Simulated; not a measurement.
# From density of states to photoemission: MoS₂

MoS₂ (space group P6₃/mmc, No. 194), with a = 3.169 Å and c = 12.324 Å. Calculated with the PBEsol functional (a plane-wave cutoff of 420 eV and 12 × 12 × 2 k-points); the density of states was taken on 18 × 18 × 4 k-points. Each shell's density of states is weighted with its atomic cross section and its angular factor (unpolarised light, analyser at 45°) and broadened (Gaussian of 0.2 eV, Lorentzian of 0.05 eV).

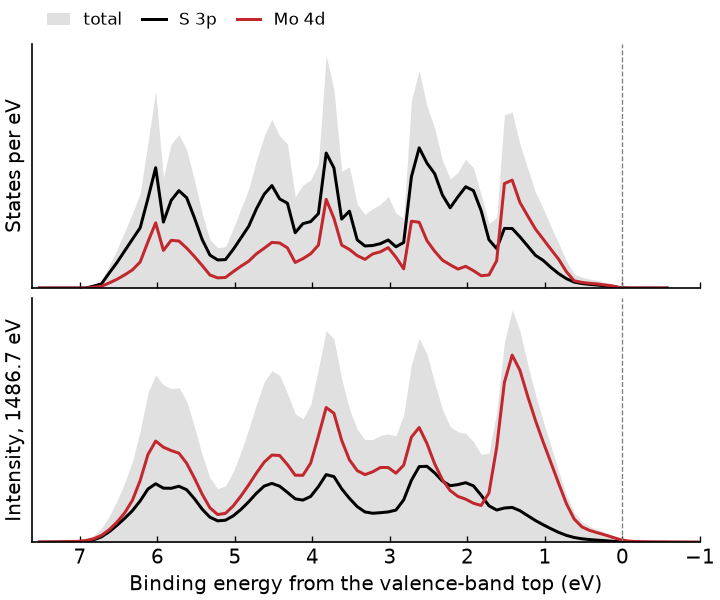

Of the filled states in the plot 34 % are Mo 4d, but they give 61 % of the intensity that these states yield at 1486.7 eV, since their cross section per electron is the larger one. In the plot the spectrum peaks at 1.4 eV (Mo 4d, 82 %), 2.6 eV (Mo 4d, 57 %), 3.8 eV (Mo 4d, 63 %), 4.5 eV (Mo 4d, 51 %) and 6.0 eV (Mo 4d, 60 %). Another strong line lies outside the plot: S 3s at 12.7 eV.

The levels are Kohn–Sham ones, so measured peaks can lie elsewhere, and satellites and background are missing.

Run time: 5.6 s on 4 threads of Intel Xeon Platinum 8488C (Sapphire Rapids), shared host (SCF, bands and DOS, PBEsol, MoS2, 6 atoms, k-mesh 12×12×2, cutoff 420 eV, dense mesh 18×18×4).
